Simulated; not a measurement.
# SiH4+ (doublet): correlated methods under varied settings at scale of all distances = 0.876

Aim: run SiH4+ (doublet) at one geometry under a spread of methods and options, and see what each costs and gives.

Method: the settings change from run to run; program: unnamed code, Gaussian basis.

18 further runs of the same task are left out: 15 that didn't finish, 3 set aside as unsound or not needed.

### Step 1. The geometry

The geometry derives from a PBE0/def2-TZVP stationary point (not a proven minimum). All distances are scaled together.

5 atoms, charge 1, spin multiplicity 2.

Atoms are counted from 1 here; the program's logs count them from 0.

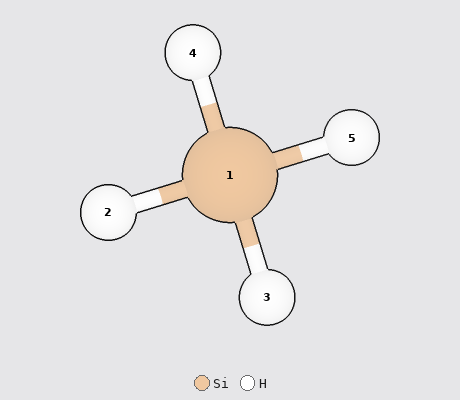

The geometry (silicon light orange, hydrogen white); atoms are numbered from 1 in the order of the file.

### Step 2. HF/def2-SVP

in.yaml reads:

```yaml
crystal:
  periodic: [false, false, false]
  atoms:
    - {symbol: Si, position_ang: [0.000000, 0.000000, 0.000000]}
    - {symbol: H, position_ang: [-0.009781, 0.955593, 0.949391]}
    - {symbol: H, position_ang: [-0.014754, -0.949435, 0.955485]}
    - {symbol: H, position_ang: [0.014754, 0.949435, -0.955485]}
    - {symbol: H, position_ang: [0.009781, -0.955593, -0.949391]}
basis:
  gaussian: {orbitals: def2-SVP}
total_charge: 1
magnetization: {spin_polarized: false, initial_magnetization: 1}
hamiltonian: {xc: hf}
scf: {lower_state_search: full}
output: {orbitals: {seedname: orbitals}}
```

Started as:

```bash
> dft run in.yaml --threads 1 --pin off --events-out ev --progress --plain --max-ram 2393MiB
```

Output:

```text
Functional definition: HF
  name "HF"
  cite "Fock, Z. Phys. 61, 126 (1930) doi:10.1007/BF01340294"
  parent pbe
  exchange = exact_x
  correlation = 0
374 factors; integrals over basis functions are off by at most 1.0e-3 eV
mean field evaluation 1: about -7908.4520 eV, gradient 7.8e0 eV
mean field evaluation 2: about -7908.4520 eV, gradient 7.8e0 eV
mean field evaluation 4: about -7908.7010 eV, gradient 1.3e-1 eV
mean field evaluation 8: about -7908.7015 eV, gradient 5.7e-5 eV
mean field evaluation 16: about -7908.7004 eV, gradient 2.9e-1 eV
mean field evaluation 32: about -7867.2511 eV, gradient 2.8e1 eV
mean field -7908.70145964 eV, -290.6394179315 hartree, gradient 5.7e-5 eV, S^2 0.750000; 3 other end points of the search recorded, 0 dependent functions left out
reference -7908.70145964 eV, -290.6394179315 hartree; 9, 8 occupied and 29, 30 virtual orbitals, 374 factors
Total energy: -7908.70145964 eV, -290.6394179315 hartree
```

It took 0.12 s on 1 thread of AMD EPYC 9R45, shared host.

### Step 3. MP2 on ROHF/6-31G

Edit in.yaml of step 2 so:

```diff
@@ -9,7 +9,5 @@
 basis:
-  gaussian: {orbitals: def2-SVP}
+  gaussian: {orbitals: 6-31G}
 total_charge: 1
 magnetization: {spin_polarized: false, initial_magnetization: 1}
-hamiltonian: {xc: hf}
-scf: {lower_state_search: full}
-output: {orbitals: {seedname: orbitals}}
+correlation: {method: mp2, electrons: valence}
```

The command is unchanged.

Output:

```text
Functional definition: HF
  name "HF"
  cite "Fock, Z. Phys. 61, 126 (1930) doi:10.1007/BF01340294"
  parent pbe
  exchange = exact_x
  correlation = 0
268 factors; integrals over basis functions are off by at most 1.5e-4 eV
mean field evaluation 1: about -7908.9081 eV, gradient 6.9e0 eV
mean field evaluation 2: about -7908.9089 eV, gradient 6.9e0 eV
mean field evaluation 4: about -7909.1164 eV, gradient 1.0e-1 eV
mean field evaluation 8: about -7909.1164 eV, gradient 2.2e-6 eV
mean field -7909.11641999 eV, -290.6546674429 hartree, gradient 2.2e-6 eV, S^2 0.750000; 0 other end points of the search recorded, 0 dependent functions left out
mean field evaluation 16: about -7909.4217 eV, gradient 2.8e-3 eV
5 core orbitals not correlated: weight in the atoms' cores, before any rotation towards them, 1.000 or more for the frozen orbitals, at most 0.000 for the correlated occupied ones
reference -7909.11641999 eV, -290.6546674429 hartree; 4, 3 occupied and 12, 13 virtual orbitals, 268 factors
second order -1.40568973 eV of doubles, -0.15473369 eV of singles
Total energy: -7910.67684340 eV, -290.7120119458 hartree
```

Run time: 0.1 s. Hardware: 1 thread of AMD EPYC 9R45, shared host.

### Step 4. NEVPT2(7,4)/def2-mTZVP

Edit in.yaml of step 3 so:

```diff
@@ -9,5 +9,5 @@
 basis:
-  gaussian: {orbitals: 6-31G}
+  gaussian: {orbitals: def2-mTZVP}
 total_charge: 1
 magnetization: {spin_polarized: false, initial_magnetization: 1}
-correlation: {method: mp2, electrons: valence}
+correlation: {method: sc_nevpt2, electrons: outside_noble_gas, active_space: {window: {electrons: 7, orbitals: 4}, states: [{multiplicity: 2, weights: [1, 1]}], root: 1}}
```

The command is unchanged.

Output:

```text
Functional definition: HF
  name "HF"
  cite "Fock, Z. Phys. 61, 126 (1930) doi:10.1007/BF01340294"
  parent pbe
  exchange = exact_x
  correlation = 0
573 factors; integrals over basis functions are off by at most 2.0e-7 eV
mean field evaluation 1: about -7910.8893 eV, gradient 8.1e0 eV
mean field evaluation 2: about -7910.8885 eV, gradient 8.1e0 eV
mean field evaluation 4: about -7911.1643 eV, gradient 1.3e-1 eV
mean field evaluation 8: about -7911.1642 eV, gradient 5.9e-5 eV
mean field -7911.16418591 eV, -290.7299214524 hartree, gradient 1.3e-6 eV, S^2 0.750000; 0 other end points of the search recorded, 0 dependent functions left out
reference -7911.16418591 eV, -290.7299214524 hartree; 9, 8 occupied and 25, 26 virtual orbitals, 573 factors
state -7911.12116221 eV, -290.7283403607 hartree
state -7905.54629802 eV, -290.5234678804 hartree
state -7911.12116221 eV, -290.7283403607 hartree; corrected -7913.14991471 eV, -290.8028956398 hartree
state -7905.54629802 eV, -290.5234678804 hartree; corrected -7907.57907404 eV, -290.5981710212 hartree
Total energy: -7907.57907404 eV, -290.5981710212 hartree
```

Wall time 0.18 s (1 thread of AMD EPYC 9R45, shared host).

From the report: 2 determinants; active occupations (of the averaged states) 2.00, 2.00, 1.50, 1.50.

### Step 5. NEVPT2(5,6)/def2-SVP

Edit in.yaml of step 4 so:

```diff
@@ -9,5 +9,6 @@
 basis:
-  gaussian: {orbitals: def2-mTZVP}
+  gaussian: {orbitals: def2-SVP}
 total_charge: 1
 magnetization: {spin_polarized: false, initial_magnetization: 1}
-correlation: {method: sc_nevpt2, electrons: outside_noble_gas, active_space: {window: {electrons: 7, orbitals: 4}, states: [{multiplicity: 2, weights: [1, 1]}], root: 1}}
+correlation: {method: sc_nevpt2, electrons: valence, active_space: {window: {electrons: 5, orbitals: 6}}}
+output: {forces: true}
```

Same command.

Output, cut to the lines that bear on the results:

```text
Functional definition: HF
  name "HF"
  cite "Fock, Z. Phys. 61, 126 (1930) doi:10.1007/BF01340294"
  parent pbe
[...]
374 factors; integrals over basis functions are off by at most 1.0e-3 eV
[...]
mean field -7908.70145964 eV, -290.6394179315 hartree, gradient 1.2e-6 eV, S^2 0.750000; 0 other end points of the search recorded, 0 dependent functions left out
reference -7908.70145964 eV, -290.6394179315 hartree; 9, 8 occupied and 29, 30 virtual orbitals, 374 factors
state -7909.77095829 eV, -290.6787212818 hartree
state -7909.77095829 eV, -290.6787212818 hartree; corrected -7911.83092289 eV, -290.7544235846 hartree
[...]
WARN: the results are in doubt because the forces break the atoms' symmetry
WARN: the results are in doubt because close orbitals or states may skew the forces
Total energy: -7911.83092289 eV, -290.7544235846 hartree
Atom 0 at     0.000000     0.000000     0.000000 Å, force    -0.001899     0.002576     0.147890 eV/Å
Atom 1 at    -0.009781     0.955593     0.949391 Å, force    -0.032878     3.154404     3.179763 eV/Å
Atom 2 at    -0.014754    -0.949435     0.955485 Å, force    -0.049560    -3.151527     3.217064 eV/Å
Atom 3 at     0.014754     0.949435    -0.955485 Å, force     0.050818     3.270235    -3.291015 eV/Å
Atom 4 at     0.009781    -0.955593    -0.949391 Å, force     0.033519    -3.275688    -3.253701 eV/Å
Dipole moment:     0.000136    -0.000123    -0.010561 e Å
In doubt: the forces break the atoms' symmetry
In doubt: close orbitals or states may skew the forces
```

It took 1.3 s on 1 thread of AMD EPYC 9R45, shared host.

From the report: 300 determinants; active occupations 1.98, 1.98, 1.01, 0.02, 0.01, 0.01. The program marks this result as in doubt; its last lines say why.

### Step 6. NEVPT2(5,5)/6-31G

Edit in.yaml of step 5 so:

```diff
@@ -9,6 +9,6 @@
 basis:
-  gaussian: {orbitals: def2-SVP}
+  gaussian: {orbitals: 6-31G}
 total_charge: 1
 magnetization: {spin_polarized: false, initial_magnetization: 1}
-correlation: {method: sc_nevpt2, electrons: valence, active_space: {window: {electrons: 5, orbitals: 6}}}
+correlation: {method: sc_nevpt2, electrons: valence, active_space: {window: {electrons: 5, orbitals: 5}, states: [{multiplicity: 2, weights: [1, 1, 0.5, 1]}, {multiplicity: 4, weights: [1]}]}}
 output: {forces: true}
```

The command is unchanged.

Output, cut to the lines that bear on the results:

```text
Functional definition: HF
  name "HF"
  cite "Fock, Z. Phys. 61, 126 (1930) doi:10.1007/BF01340294"
  parent pbe
[...]
459 factors; integrals over basis functions are off by at most 2.8e-8 eV
[...]
mean field -7909.11655151 eV, -290.6546722763 hartree, gradient 3.6e-6 eV, S^2 0.750000; 0 other end points of the search recorded, 0 dependent functions left out
reference -7909.11655151 eV, -290.6546722763 hartree; 9, 8 occupied and 12, 13 virtual orbitals, 459 factors
state -7909.37163823 eV, -290.6640465405 hartree
state -7908.31417983 eV, -290.6251856611 hartree
state -7903.56595296 eV, -290.4506915419 hartree
state -7903.13434600 eV, -290.4348302787 hartree
state -7909.37163823 eV, -290.6640465405 hartree; corrected -7910.83165013 eV, -290.7177009880 hartree
state -7908.31417983 eV, -290.6251856611 hartree; corrected -7909.44979650 eV, -290.6669188039 hartree
[...]
state -7903.56595296 eV, -290.4506915419 hartree; corrected -7905.12185326 eV, -290.5078698232 hartree
state -7903.13434600 eV, -290.4348302787 hartree; corrected -7904.92741202 eV, -290.5007242394 hartree
state -7904.27030779 eV, -290.4765761043 hartree; corrected -7905.48035403 eV, -290.5210444837 hartree
[...]
WARN: the results are in doubt because the forces break the atoms' symmetry
Total energy: -7907.38891985 eV, -290.5911829837 hartree
Atom 0 at     0.000000     0.000000     0.000000 Å, force     0.000249     0.015996    -0.016098 eV/Å
Atom 1 at    -0.009781     0.955593     0.949391 Å, force    -0.041502     4.116395     4.040663 eV/Å
Atom 2 at    -0.014754    -0.949435     0.955485 Å, force    -0.058751    -3.780661     3.804752 eV/Å
Atom 3 at     0.014754     0.949435    -0.955485 Å, force     0.057740     3.715646    -3.739323 eV/Å
Atom 4 at     0.009781    -0.955593    -0.949391 Å, force     0.042263    -4.067376    -4.089994 eV/Å
Dipole moment:     0.000096     0.006161    -0.006200 e Å
In doubt: the forces break the atoms' symmetry
```

Wall time 1.3 s (1 thread of AMD EPYC 9R45, shared host).

From the report: 24 determinants; active occupations (of the averaged states) 1.75, 1.65, 0.80, 0.78, 0.02. The program marks this result as in doubt; its last lines say why.

### Step 7. BCCD(T) on ROHF/6-31G

Edit in.yaml of step 6 so:

```diff
@@ -9,6 +9,6 @@
 basis:
-  gaussian: {orbitals: 6-31G}
+  gaussian: {orbitals: 6-31G, point_charges: [{charge: 0.50, position_ang: [4.164, 0.961, 0.557]}]}
 total_charge: 1
 magnetization: {spin_polarized: false, initial_magnetization: 1}
-correlation: {method: sc_nevpt2, electrons: valence, active_space: {window: {electrons: 5, orbitals: 5}, states: [{multiplicity: 2, weights: [1, 1, 0.5, 1]}, {multiplicity: 4, weights: [1]}]}}
+correlation: {method: bccd_t, electrons: outside_noble_gas}
 output: {forces: true}
```

Launched as before.

Output, cut to the lines that bear on the results:

```text
Functional definition: HF
  name "HF"
  cite "Fock, Z. Phys. 61, 126 (1930) doi:10.1007/BF01340294"
  parent pbe
[...]
268 factors; integrals over basis functions are off by at most 1.5e-4 eV
[...]
mean field -7907.40217835 eV, -290.5916702246 hartree, gradient 2.3e-6 eV, S^2 0.750000; 1 other end points of the search recorded, 0 dependent functions left out
determinant -7907.40217835 eV, -290.5916702246 hartree, with singles and doubles -7909.54787803 eV, -290.6705232336 hartree
determinant -7905.43599475 eV, -290.5194143102 hartree, with singles and doubles -7908.19347731 eV, -290.6207499249 hartree
5 core orbitals not correlated: weight in the atoms' cores, before any rotation towards them, 1.000 or more for the frozen orbitals, at most 0.000 for the correlated occupied ones
reference -7907.40217835 eV, -290.5916702246 hartree; 4, 3 occupied and 12, 13 virtual orbitals, 268 factors
second order -1.40627580 eV of doubles, -0.15509646 eV of singles
cycle   1  -2.14826716 eV  change   -2.6e-3 eV  update   3.3e-3
[...]
cycle  10  -2.14457839 eV  change    2.9e-7 eV  update   3.9e-7
perturbative correction -0.02062413 eV, -0.0007579229 hartree
[...]
Total energy: -7909.56738087 eV, -290.6712399496 hartree
Atom 0 at     0.000000     0.000000     0.000000 Å, force    -0.517684    -0.053132    -0.034856 eV/Å
Atom 1 at    -0.009781     0.955593     0.949391 Å, force     0.012203     3.570658     3.557242 eV/Å
Atom 2 at    -0.014754    -0.949435     0.955485 Å, force    -0.033776    -3.569831     3.569371 eV/Å
Atom 3 at     0.014754     0.949435    -0.955485 Å, force     0.086640     3.541359    -3.589547 eV/Å
Atom 4 at     0.009781    -0.955593    -0.949391 Å, force     0.053585    -3.590730    -3.560605 eV/Å
Dipole moment:    -0.026067    -0.015984    -0.008740 e Å
```

It took 0.42 s on 1 thread of AMD EPYC 9R45, shared host.

From the report: correlation -2.1652 eV; largest double amplitude 0.06.

### Step 8. HF/def2-mTZVP

Edit in.yaml of step 7 so:

```diff
@@ -9,6 +9,6 @@
 basis:
-  gaussian: {orbitals: 6-31G, point_charges: [{charge: 0.50, position_ang: [4.164, 0.961, 0.557]}]}
+  gaussian: {orbitals: def2-mTZVP}
 total_charge: 1
 magnetization: {spin_polarized: false, initial_magnetization: 1}
-correlation: {method: bccd_t, electrons: outside_noble_gas}
-output: {forces: true}
+hamiltonian: {xc: hf}
+output: {forces: true, orbitals: {seedname: orbitals}}
```

The command is unchanged.

Output, cut to the lines that bear on the results:

```text
Functional definition: HF
  name "HF"
  cite "Fock, Z. Phys. 61, 126 (1930) doi:10.1007/BF01340294"
  parent pbe
[...]
329 factors; integrals over basis functions are off by at most 6.8e-4 eV
[...]
mean field -7911.16414936 eV, -290.7299201093 hartree, gradient 5.7e-5 eV, S^2 0.750000; 0 other end points of the search recorded, 0 dependent functions left out
[...]
reference -7911.16414936 eV, -290.7299201093 hartree; 9, 8 occupied and 25, 26 virtual orbitals, 329 factors
Total energy: -7911.16414936 eV, -290.7299201093 hartree
Atom 0 at     0.000000     0.000000     0.000000 Å, force    -0.000000     0.000000     0.000000 eV/Å
Atom 1 at    -0.009781     0.955593     0.949391 Å, force    -0.030745     3.003752     2.984257 eV/Å
Atom 2 at    -0.014754    -0.949435     0.955485 Å, force    -0.046377    -2.984401     3.003419 eV/Å
Atom 3 at     0.014754     0.949435    -0.955485 Å, force     0.046377     2.984401    -3.003419 eV/Å
Atom 4 at     0.009781    -0.955593    -0.949391 Å, force     0.030745    -3.003752    -2.984257 eV/Å
Dipole moment:    -0.000000    -0.000000    -0.000000 e Å
```

It took 0.12 s on 1 thread of AMD EPYC 9R45, shared host.

### Step 9. BCCD/def2-mTZVP

Edit in.yaml of step 8 so:

```diff
@@ -11,4 +11,4 @@
 total_charge: 1
-magnetization: {spin_polarized: false, initial_magnetization: 1}
-hamiltonian: {xc: hf}
-output: {forces: true, orbitals: {seedname: orbitals}}
+magnetization: {spin_polarized: true, initial_magnetization: 1}
+hamiltonian: {xc: {name: r2SCAN}}
+correlation: {method: bccd, electrons: all}
```

Launched as before.

Output, cut to the lines that bear on the results:

```text
Functional definition: r2SCAN
  name "r2SCAN"
  cite "Furness, Kaplan, Ning, Perdew & Sun, J. Phys. Chem. Lett. 11, 8208 (2020) doi:10.1021/acs.jpclett.0c02405"
  cite "Furness, Kaplan, Ning, Perdew & Sun, J. Phys. Chem. Lett. 11, 9248 (2020) doi:10.1021/acs.jpclett.0c03077"
  parent r2scan
[...]
329 factors; integrals over basis functions are off by at most 6.8e-4 eV
[...]
mean field -7927.47042687 eV, -291.3291647550 hartree, gradient 2.2e-6 eV, S^2 0.759156; 0 other end points of the search recorded, 0 dependent functions left out
reference -7911.26388131 eV, -290.7335851909 hartree; 9, 8 occupied and 25, 26 virtual orbitals, 329 factors
second order -3.02281227 eV of doubles, -0.13131854 eV of singles
cycle   1  -3.51070848 eV  change   -3.6e-1 eV  update   4.6e-2
[...]
cycle   7  -3.68836251 eV  change   -1.5e-5 eV  update   1.5e-5
Total energy: -7914.95224383 eV, -290.8691300133 hartree
```

It took 0.96 s on 1 thread of AMD EPYC 9R45, shared host.

From the report: ⟨S²⟩ of the determinant 0.759 (pure doublet: 0.75); correlation -3.6884 eV; largest double amplitude 0.05.

### Step 10. MRCISD+Q(1,5)/STO-3G

Edit in.yaml of step 9 so:

```diff
@@ -9,6 +9,6 @@
 basis:
-  gaussian: {orbitals: def2-mTZVP}
+  gaussian: {orbitals: STO-3G, point_charges: [{charge: 1.00, position_ang: [4.595, 0.801, -0.997]}]}
 total_charge: 1
-magnetization: {spin_polarized: true, initial_magnetization: 1}
-hamiltonian: {xc: {name: r2SCAN}}
-correlation: {method: bccd, electrons: all}
+magnetization: {spin_polarized: false, initial_magnetization: 1}
+correlation: {method: fic_mrcisd_q, electrons: all, active_space: {window: {electrons: 1, orbitals: 5}}}
+accuracy: high
```

Launched as before.

Output, cut to the lines that bear on the results:

```text
Functional definition: HF
  name "HF"
  cite "Fock, Z. Phys. 61, 126 (1930) doi:10.1007/BF01340294"
  parent pbe
[...]
204 factors; integrals over basis functions are off by at most 5.5e-9 eV
[...]
mean field -7818.45737437 eV, -287.3230089675 hartree, gradient 2.7e-8 eV, S^2 0.750000; 0 other end points of the search recorded, 0 dependent functions left out
reference -7818.45737437 eV, -287.3230089675 hartree; 9, 8 occupied and 4, 5 virtual orbitals, 204 factors
state -7818.45737437 eV, -287.3230089675 hartree
contracted CI cycle   1: correlation 0.00000000 eV, 0.0000000000 hartree, residual 9.60e0 eV
contracted CI cycle   2: correlation -1.76727297 eV, -0.0649460836 hartree, residual 2.79e0 eV
contracted CI cycle   3: correlation -1.83378504 eV, -0.0673903574 hartree, residual 5.63e-1 eV
contracted CI cycle   4: correlation -1.83708855 eV, -0.0675117588 hartree, residual 1.09e-1 eV
contracted CI cycle   5: correlation -1.83729070 eV, -0.0675191877 hartree, residual 2.67e-2 eV
contracted CI cycle   6: correlation -1.83730570 eV, -0.0675197391 hartree, residual 7.08e-3 eV
contracted CI cycle   7: correlation -1.83730625 eV, -0.0675197593 hartree, residual 1.95e-3 eV
contracted CI cycle   8: correlation -1.83730629 eV, -0.0675197608 hartree, residual 4.99e-4 eV
contracted CI cycle   9: correlation -1.83730629 eV, -0.0675197609 hartree, residual 1.87e-4 eV
contracted CI cycle  10: correlation -1.83730629 eV, -0.0675197609 hartree, residual 6.32e-5 eV
contracted CI cycle  11: correlation -1.83730629 eV, -0.0675197609 hartree, residual 1.65e-5 eV
contracted CI cycle  12: correlation -1.83730629 eV, -0.0675197609 hartree, residual 4.20e-6 eV
state -7818.45737437 eV, -287.3230089675 hartree; corrected -7820.38625944 eV, -287.3938941861 hartree
Total energy: -7820.38625944 eV, -287.3938941861 hartree
```

It took 0.15 s on 1 thread of AMD EPYC 9R45, shared host.

From the report: 5 determinants; active occupations 1.00, 0.00, 0.00, 0.00, 0.00.

### Step 11. The runs in one table

Where basis and cores are those of an earlier FCI/6-31G run (-7911.2891 eV), and the state is the same kind, the miss against it is given. † marks a result that the program doubts.

| level | correlated | functions | energy (eV) | from FCI (meV) | time |
| --- | --- | --- | --- | --- | --- |
| HF/def2-SVP |  | 38 | -7908.7015 |  | 0.12 s |
| MP2 on ROHF/6-31G | valence | 21 | -7910.6768 | 612.3 | 0.1 s |
| NEVPT2(7,4)/def2-mTZVP (excited root 1 of an average) | outside noble gas | 34 | -7907.5791 |  | 0.18 s |
| NEVPT2(5,6)/def2-SVP † | valence | 38 | -7911.8309 |  | 1.3 s |
| NEVPT2(5,5)/6-31G (mean of several states) † | valence | 21 | -7907.3889 |  | 1.3 s |
| BCCD(T) on ROHF/6-31G (beside a point charge) | outside noble gas | 21 | -7909.5674 |  | 0.42 s |
| HF/def2-mTZVP |  | 34 | -7911.1641 |  | 0.12 s |
| BCCD/def2-mTZVP (on r2SCAN orbitals) | all | 34 | -7914.9522 |  | 0.96 s |
| MRCISD+Q(1,5)/STO-3G (beside a point charge) | all | 13 | -7820.3863 |  | 0.15 s |

### Step 12. Summary of results

| quantity | value |
| --- | --- |
| runs | 9 |
| quickest | MP2 on ROHF/6-31G, 0.1 s |
| slowest | NEVPT2(5,6)/def2-SVP †, 1.3 s |

**Reading.** Total energies in different bases, with other cores or another treatment of relativity can't be set against each other. NEVPT2(5,6)/def2-SVP † took 13 times as long as MP2 on ROHF/6-31G; the jobs differ in more than the method.
